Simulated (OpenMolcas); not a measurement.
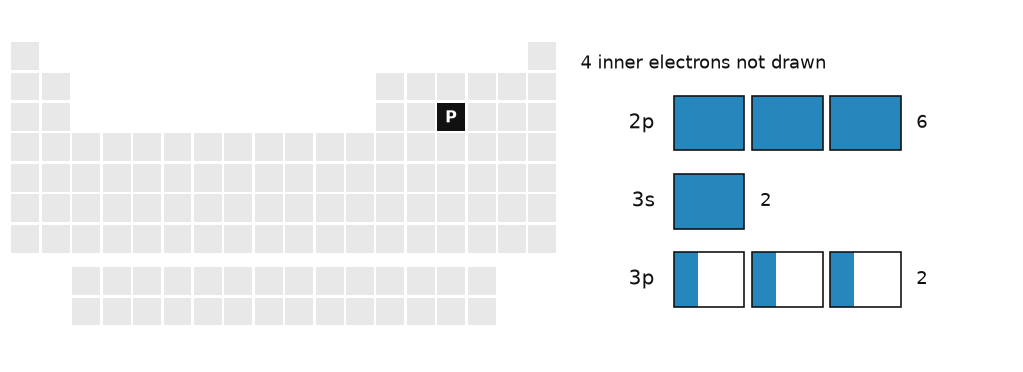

Left, the place of phosphorus in the periodic table; right, the outer shells of the leading configuration of the lowest level: a box for each of the 2l + 1 orbitals, shaded by the share of the shell that is filled, with the electron count at the right.

Run report: P⁺, multiconfigurational calculation (part 1 of 2)

- system: P⁺.
- method: state-averaged RASSCF, active space 4 electrons in the shells 3s 3p 3d; RAS3 3d with at most 2 electrons, basis ANO-RCC, DKH2 scalar Hamiltonian, spin-orbit coupling by RASSI with atomic mean-field integrals (OpenMolcas)

**The input**
```
&GATEWAY
Coord
1

P 0.0 0.0 0.0
Basis=ANO-RCC
Group=XYZ
NoMove
AngMom=0.0 0.0 0.0
AMFI
&SEWARD
&RASSCF
FileOrb=start.orb
Symmetry=1
Spin=3
nActEl=4 0 0
Inactive=2 3
Ras2=1 3
CIRoot=6 6 1
SDav=6
CIMx=300
Iter=120 100
PrWF=0.3
OrbListing=Nothing
MaxOrb=0
Atom
>>> COPY $Project.JobIph JOBPRE
&RASSCF
FileOrb=start.orb
Symmetry=1
Spin=3
nActEl=4 0 2
Inactive=2 3
Ras2=1 3
Ras3=5 0
CIRoot=6 6 1
SDav=211
CIMx=300
Iter=120 100
PrWF=0.3
OrbListing=Nothing
MaxOrb=0
Thrs=2.0e-7 1.0e-1 5.0e-4
Atom
>>> COPY $Project.JobIph JOB001
&RASSCF
FileOrb=start.orb
Symmetry=1
Spin=1
nActEl=4 0 2
Inactive=2 3
Ras2=1 3
Ras3=5 0
CIRoot=11 11 1
SDav=192
CIMx=300
Iter=120 100
PrWF=0.3
OrbListing=Nothing
MaxOrb=0
Thrs=2.0e-7 1.0e-1 5.0e-4
Atom
>>> COPY $Project.JobIph JOB002
&RASSCF
FileOrb=start.orb
Symmetry=2
Spin=5
nActEl=4 0 2
Inactive=2 3
Ras2=1 3
Ras3=5 0
CIRoot=1 1 1
SDav=36
CIMx=300
Iter=120 100
PrWF=0.3
OrbListing=Nothing
MaxOrb=0
Thrs=2.0e-7 1.0e-1 5.0e-4
Atom
>>> COPY $Project.JobIph JOB003
&RASSCF
FileOrb=start.orb
Symmetry=2
Spin=3
nActEl=4 0 2
Inactive=2 3
Ras2=1 3
Ras3=5 0
CIRoot=8 8 1
SDav=174
CIMx=300
Iter=120 100
PrWF=0.3
OrbListing=Nothing
MaxOrb=0
Thrs=2.0e-7 1.0e-1 5.0e-4
Atom
>>> COPY $Project.JobIph JOB004
&RASSCF
FileOrb=start.orb
Symmetry=2
Spin=1
nActEl=4 0 2
Inactive=2 3
Ras2=1 3
Ras3=5 0
CIRoot=8 8 1
SDav=138
CIMx=300
Iter=120 100
PrWF=0.3
OrbListing=Nothing
MaxOrb=0
Thrs=2.0e-7 1.0e-1 5.0e-4
Atom
>>> COPY $Project.JobIph JOB005
&RASSI
NrOfJobIphs=5 6 11 1 8 8
1 2 3 4 5 6
1 2 3 4 5 6 7 8 9 10 11
1
1 2 3 4 5 6 7 8
1 2 3 4 5 6 7 8
IphNames
JOB001
JOB002
JOB003
JOB004
JOB005
EJob
SpinOrbit
DIPRint=1.0
SOCoupling=1000.0
Subsets=2
MEES
Property=10
'ANGMOM' 1 'ANGMOM' 2 'ANGMOM' 3 'MLTPL  1' 1 'MLTPL  1' 2 'MLTPL  1' 3
'AMFI' 1 'AMFI' 2 'AMFI' 3 'MLTPL  2' 6
SOProperty=3
'ANGMOM' 1 'ANGMOM' 2 'ANGMOM' 3
```

The file start.orb holds starting orbitals from an earlier step. A driver script formed the levels outside the program, from RASSI's spin-orbit matrix and the active-space energies, averaged over the components of each term or state.

Hardware: 1 thread of Intel Xeon (Granite Rapids), 128 GiB of memory available, shared host.

Command:
```bash
OMP_NUM_THREADS=1 MOLCAS_MEM=2252 MOLCAS_PROJECT=a pymolcas a.inp > a.log  # once for each step of the input, in one work folder
```

**The program's output (extracts)**
```
--- SEWARD ---
Basis set label: P.ANO-RCC.........

      Electronic valence basis set:
      ------------------
      Associated Effective Charge  15.000000 au
      Associated Actual Charge     15.000000 au
      Nuclear Model: Point charge

      Shell  nPrim  nBasis  Cartesian Spherical Contaminant
         s      17       8        X
         p      12       7        X
         d       5       5                 X
         f       4       4                 X
         g       2       2                 X
                  Relativistic Douglas-Kroll-Hess integrals:
                    - DKH order of Hamiltonian: 2
                    - DKH order of Properties : 0
                  Atomic mean-field integrals
--- RASSCF ---
Wave function specifications:
      -----------------------------

      Number of closed shell electrons          10
      Number of electrons in active shells       4
      Max number of holes in RAS1 space          0
      Max nr of electrons in RAS3 space          2
      Number of inactive orbitals                5
      Number of active orbitals                  9
      Number of secondary orbitals              86
      Spin quantum number                      1.0
      State symmetry                             1
Orbital specifications:
      -----------------------

      Symmetry species                           1   2
                                                ag  au
      Frozen orbitals                            0   0
      Inactive orbitals                          2   3
      Active orbitals                            6   3
      RAS1 orbitals                              0   0
      RAS2 orbitals                              1   3
      RAS3 orbitals                              5   0
      Secondary orbitals                        43  43
      Deleted orbitals                           0   0
      Number of basis functions                 51  49
      Number of CSFs                           211
      Number of root(s) required                 6
      Iter CI   SX   CI       RASSCF       Energy    max ROT     max BLB   max BLB  Level Ln srch  Step   QN
          iter iter root      energy       change     param      element    value   shift minimum  type update
 Nr of preliminary CI iterations:   1
        1   1    7    0  -340.91088001    0.00E+00   6.15E-06    3  10 1 -3.67E-06   0.00   0.00    SX    NO
        2   1    5    0  -340.91088001   -5.71E-11  -1.59E-06    3  10 1  1.29E-06   0.00   0.00    SX    NO
        3   1    4    0  -340.91088001   -6.14E-12   5.38E-07    3  11 1 -4.98E-07   0.00   0.00    SX    NO
        4   1    3    0  -340.91088001   -1.14E-12  -2.26E-07    3  11 1  2.26E-07   0.00   0.00    SX    NO
      Convergence after  4 iterations
        5   1    3    0  -340.91088001   -5.68E-14  -2.26E-07    3  13 1 -1.41E-07   0.00   0.00    SX    NO
      Natural orbitals and occupation numbers for root  1
      sym 1:   1.922585   0.013080   0.013080   0.009758   0.009758   0.008416
      sym 2:   0.046519   0.988403   0.988403
      Natural orbitals and occupation numbers for root  2
      sym 1:   1.922585   0.013080   0.009758   0.009758   0.008416   0.013080
      sym 2:   0.988403   0.046519   0.988403
      Natural orbitals and occupation numbers for root  3
      sym 1:   1.922585   0.009758   0.009758   0.013080   0.013080   0.008416
      sym 2:   0.988403   0.988403   0.046519
::    RASSCF root number  1 Total energy:   -341.22708266
::    RASSCF root number  2 Total energy:   -341.22708266
::    RASSCF root number  3 Total energy:   -341.22708266
::    RASSCF root number  4 Total energy:   -340.59467736
::    RASSCF root number  5 Total energy:   -340.59467736
::    RASSCF root number  6 Total energy:   -340.59467736
--- RASSCF ---
Wave function specifications:
      -----------------------------

      Number of closed shell electrons          10
      Number of electrons in active shells       4
      Max number of holes in RAS1 space          0
      Max nr of electrons in RAS3 space          2
      Number of inactive orbitals                5
      Number of active orbitals                  9
      Number of secondary orbitals              86
      Spin quantum number                      0.0
      State symmetry                             1
Orbital specifications:
      -----------------------

      Symmetry species                           1   2
                                                ag  au
      Frozen orbitals                            0   0
      Inactive orbitals                          2   3
      Active orbitals                            6   3
      RAS1 orbitals                              0   0
      RAS2 orbitals                              1   3
      RAS3 orbitals                              5   0
      Secondary orbitals                        43  43
      Deleted orbitals                           0   0
      Number of basis functions                 51  49
      Number of CSFs                           192
      Number of root(s) required                11
      Iter CI   SX   CI       RASSCF       Energy    max ROT     max BLB   max BLB  Level Ln srch  Step   QN
          iter iter root      energy       change     param      element    value   shift minimum  type update
 Nr of preliminary CI iterations:   1
        1   1   14    0  -340.88947437    0.00E+00   3.97E-02    5   8 2 -9.23E-03*  0.00   0.00    SX    NO
        2   1   12    0  -340.89097871   -1.50E-03*  1.74E-02    5   8 2  1.51E-03*  0.00   0.00    SX    NO
        3   1   12    0  -340.89116861   -1.90E-04*  8.04E-03    3  10 1  8.88E-04*  0.00   0.00    SX    NO
        4   1   11    0  -340.89120578   -3.72E-05* -3.62E-03    7  17 1 -1.98E-04   0.00   0.00    SX    NO
        5   1   10    0  -340.89121313   -7.35E-06* -2.78E-03    2  10 1  1.27E-04   0.00   1.78    LS   YES
        6   1   10    0  -340.89121488   -1.74E-06*  1.58E-04    1  19 2  2.56E-04   0.00   1.01    QN   YES
        7   1    8    0  -340.89121494   -6.51E-08   4.53E-05    1  19 2 -5.77E-05   0.00   0.80    QN   YES
      Convergence after  7 iterations
        8   1    8    0  -340.89121495   -4.82E-09   4.53E-05    2  10 1  5.53E-06   0.00   0.80    QN   YES
      Natural orbitals and occupation numbers for root  1
      sym 1:   1.924690   0.006278   0.005609   0.025252   0.005813   0.019008
      sym 2:   0.198937   1.264731   0.549682
      Natural orbitals and occupation numbers for root  2
      sym 1:   1.924690   0.005910   0.009463   0.027792   0.005513   0.013283
      sym 2:   0.056270   0.871243   1.085837
      Natural orbitals and occupation numbers for root  3
      sym 1:   1.924690   0.007008   0.005569   0.026340   0.017191   0.005853
      sym 2:   1.223711   0.137878   0.651761
::    RASSCF root number  1 Total energy:   -341.18054885
::    RASSCF root number  2 Total energy:   -341.18054885
::    RASSCF root number  3 Total energy:   -341.18054885
::    RASSCF root number  4 Total energy:   -341.18054885
::    RASSCF root number  5 Total energy:   -341.18054885
::    RASSCF root number  6 Total energy:   -341.11774432
::    RASSCF root number  7 Total energy:   -340.55657517
::    RASSCF root number  8 Total energy:   -340.55657517
::    RASSCF root number  9 Total energy:   -340.55657517
::    RASSCF root number 10 Total energy:   -340.55657517
::    RASSCF root number 11 Total energy:   -340.55657517
--- RASSCF ---
Wave function specifications:
      -----------------------------

      Number of closed shell electrons          10
      Number of electrons in active shells       4
      Max number of holes in RAS1 space          0
      Max nr of electrons in RAS3 space          2
      Number of inactive orbitals                5
      Number of active orbitals                  9
      Number of secondary orbitals              86
      Spin quantum number                      2.0
      State symmetry                             2
Orbital specifications:
      -----------------------

      Symmetry species                           1   2
                                                ag  au
      Frozen orbitals                            0   0
      Inactive orbitals                          2   3
      Active orbitals                            6   3
      RAS1 orbitals                              0   0
      RAS2 orbitals                              1   3
      RAS3 orbitals                              5   0
      Secondary orbitals                        43  43
      Deleted orbitals                           0   0
      Number of basis functions                 51  49
      Number of CSFs                            36
      Number of root(s) required                 1
      Iter CI   SX   CI       RASSCF       Energy    max ROT     max BLB   max BLB  Level Ln srch  Step   QN
          iter iter root      energy       change     param      element    value   shift minimum  type update
 Nr of preliminary CI iterations:   1
        1   1    3    1  -341.04715784    0.00E+00   3.38E-06    2  10 1  2.54E-07   0.00   0.00    SX    NO
        2   1    2    1  -341.04715784   -1.31E-12  -4.08E-07    3  13 1  1.24E-07   0.00   0.00    SX    NO
        3   1    2    1  -341.04715784   -3.41E-13  -1.55E-07    3  12 1 -5.19E-08   0.00   0.00    SX    NO
        4   1    1    1  -341.04715784    2.84E-13   0.00E+00    3  13 1  4.11E-08   0.00   0.00    SX    NO
      Convergence after  4 iterations
        5   1    1    1  -341.04715784   -1.71E-13   0.00E+00    3  13 1  4.11E-08   0.00   0.00    SX    NO
      Natural orbitals and occupation numbers for root  1
      sym 1:   1.000000   0.007022   0.007022   0.007022   0.007022   0.007022
      sym 2:   0.988296   0.988296   0.988296
::    RASSCF root number  1 Total energy:   -341.04715784
--- RASSCF ---
Wave function specifications:
      -----------------------------

      Number of closed shell electrons          10
      Number of electrons in active shells       4
      Max number of holes in RAS1 space          0
      Max nr of electrons in RAS3 space          2
      Number of inactive orbitals                5
      Number of active orbitals                  9
      Number of secondary orbitals              86
      Spin quantum number                      1.0
      State symmetry                             2
Orbital specifications:
      -----------------------

      Symmetry species                           1   2
                                                ag  au
      Frozen orbitals                            0   0
      Inactive orbitals                          2   3
      Active orbitals                            6   3
      RAS1 orbitals                              0   0
      RAS2 orbitals                              1   3
      RAS3 orbitals                              5   0
      Secondary orbitals                        43  43
      Deleted orbitals                           0   0
      Number of basis functions                 51  49
      Number of CSFs                           174
      Number of root(s) required                 8
      Iter CI   SX   CI       RASSCF       Energy    max ROT     max BLB   max BLB  Level Ln srch  Step   QN
          iter iter root      energy       change     param      element    value   shift minimum  type update
 Nr of preliminary CI iterations:   1
        1   1   15    0  -340.91075678    0.00E+00  -1.86E-01*   5   9 2  1.10E-02*  0.00   0.00    SX    NO
        2   1   13    0  -340.91666504   -5.91E-03*  3.63E-02    3  10 1 -4.33E-03*  0.00   0.00    SX    NO
        3   1   14    0  -340.91686072   -1.96E-04* -2.33E-02    5   9 2  9.04E-04*  0.00   0.00    SX    NO
        4   1   12    0  -340.91689086   -3.01E-05*  1.58E-02    3  10 1 -4.99E-04   0.00   0.00    SX    NO
        5   1   12    0  -340.91690287   -1.20E-05*  6.11E-03    3  10 1  1.66E-04   0.00   0.60    QN   YES
        6   1   10    0  -340.91691195   -9.08E-06* -1.64E-04    1  19 2  3.14E-05   0.00   1.03    QN   YES
        7   1    8    0  -340.91691196   -1.23E-08  -2.77E-05    2  12 1 -3.59E-05   0.00   0.75    QN   YES
      Convergence after  7 iterations
        8   1    8    0  -340.91691197   -2.21E-09  -2.77E-05    2  12 1 -8.56E-06   0.00   0.75    QN   YES
      Natural orbitals and occupation numbers for root  1
      sym 1:   1.166995   0.014733   0.122590   0.008083   0.015820   0.071166
      sym 2:   0.923134   0.809213   0.868265
      Natural orbitals and occupation numbers for root  2
      sym 1:   1.166994   0.007966   0.014851   0.130874   0.047037   0.031665
      sym 2:   0.842521   0.826119   0.931972
      Natural orbitals and occupation numbers for root  3
      sym 1:   1.166994   0.014860   0.007957   0.131361   0.042902   0.035314
      sym 2:   0.830013   0.932491   0.838108
::    RASSCF root number  1 Total energy:   -340.93919365
::    RASSCF root number  2 Total energy:   -340.93919365
::    RASSCF root number  3 Total energy:   -340.93919365
::    RASSCF root number  4 Total energy:   -340.93919365
::    RASSCF root number  5 Total energy:   -340.93919365
::    RASSCF root number  6 Total energy:   -340.87977582
::    RASSCF root number  7 Total energy:   -340.87977582
::    RASSCF root number  8 Total energy:   -340.87977582
--- RASSCF ---
Wave function specifications:
      -----------------------------

      Number of closed shell electrons          10
      Number of electrons in active shells       4
      Max number of holes in RAS1 space          0
      Max nr of electrons in RAS3 space          2
      Number of inactive orbitals                5
      Number of active orbitals                  9
      Number of secondary orbitals              86
      Spin quantum number                      0.0
      State symmetry                             2
Orbital specifications:
      -----------------------

      Symmetry species                           1   2
                                                ag  au
      Frozen orbitals                            0   0
      Inactive orbitals                          2   3
      Active orbitals                            6   3
      RAS1 orbitals                              0   0
      RAS2 orbitals                              1   3
      RAS3 orbitals                              5   0
      Secondary orbitals                        43  43
      Deleted orbitals                           0   0
      Number of basis functions                 51  49
      Number of CSFs                           138
      Number of root(s) required                 8
      Iter CI   SX   CI       RASSCF       Energy    max ROT     max BLB   max BLB  Level Ln srch  Step   QN
          iter iter root      energy       change     param      element    value   shift minimum  type update
 Nr of preliminary CI iterations:   1
        1   1   16    0  -340.80240356    0.00E+00  -2.20E-01*   3  11 1  1.31E-02*  0.00   0.00    SX    NO
        2   1   15    0  -340.80084201    1.56E-03*  1.51E-01*   3   9 1  2.47E-02*  0.00   0.00    SX    NO
        3   1   15    0  -340.80720861   -6.37E-03* -9.06E-02    3   9 1 -1.02E-02*  0.00   0.00    SX    NO
        4   1   14    0  -340.80691196    2.97E-04*  8.67E-02    3   9 1  5.98E-03*  0.00   0.00    SX    NO
        5   1   15    0  -340.80782843   -9.16E-04* -3.41E-02    3   9 1 -6.54E-03*  0.00   0.60    QN   YES
        6   1   14    0  -340.80851382   -6.85E-04*  4.48E-03    3   9 1 -1.46E-03*  0.00   1.00    QN   YES
        7   1   12    0  -340.80853170   -1.79E-05* -1.92E-03    2  12 1 -5.88E-04*  0.00   1.43    LS   YES
        8   1   12    0  -340.80853347   -1.76E-06*  5.46E-04    2  10 1 -8.74E-04*  0.00   1.00    QN   YES
        9   1   10    0  -340.80853397   -4.99E-07* -1.30E-04    1  19 2  1.68E-04   0.00   0.98    QN   YES
       10   1    9    0  -340.80853399   -2.28E-08   1.31E-05    2  10 1  3.42E-05   0.00   1.05    QN   YES
      Convergence after 10 iterations
       11   1    9    0  -340.80853399   -3.87E-10   1.31E-05    2  10 1  4.26E-06   0.00   1.05    QN   YES
      Natural orbitals and occupation numbers for root  1
      sym 1:   1.657156   0.005166   0.128770   0.485422   0.008484   0.127546
      sym 2:   0.421070   0.746432   0.419953
      Natural orbitals and occupation numbers for root  2
      sym 1:   1.657156   0.206218   0.064576   0.008649   0.470944   0.005001
      sym 2:   0.362508   0.491723   0.733224
      Natural orbitals and occupation numbers for root  3
      sym 1:   1.657156   0.004984   0.469221   0.211036   0.008666   0.061482
      sym 2:   0.731652   0.496118   0.359685
::    RASSCF root number  1 Total energy:   -340.87086245
::    RASSCF root number  2 Total energy:   -340.87086245
::    RASSCF root number  3 Total energy:   -340.87086245
::    RASSCF root number  4 Total energy:   -340.87086245
::    RASSCF root number  5 Total energy:   -340.87086245
::    RASSCF root number  6 Total energy:   -340.70465323
::    RASSCF root number  7 Total energy:   -340.70465323
::    RASSCF root number  8 Total energy:   -340.70465323
```

(Continued in part 2.) Outcome of the run: converged.

Time and hardware: the OpenMolcas run behind this took 29 s (wall time) on one thread of Intel Xeon 6975P-C (Granite Rapids). The machine was shared, so the time is rough.
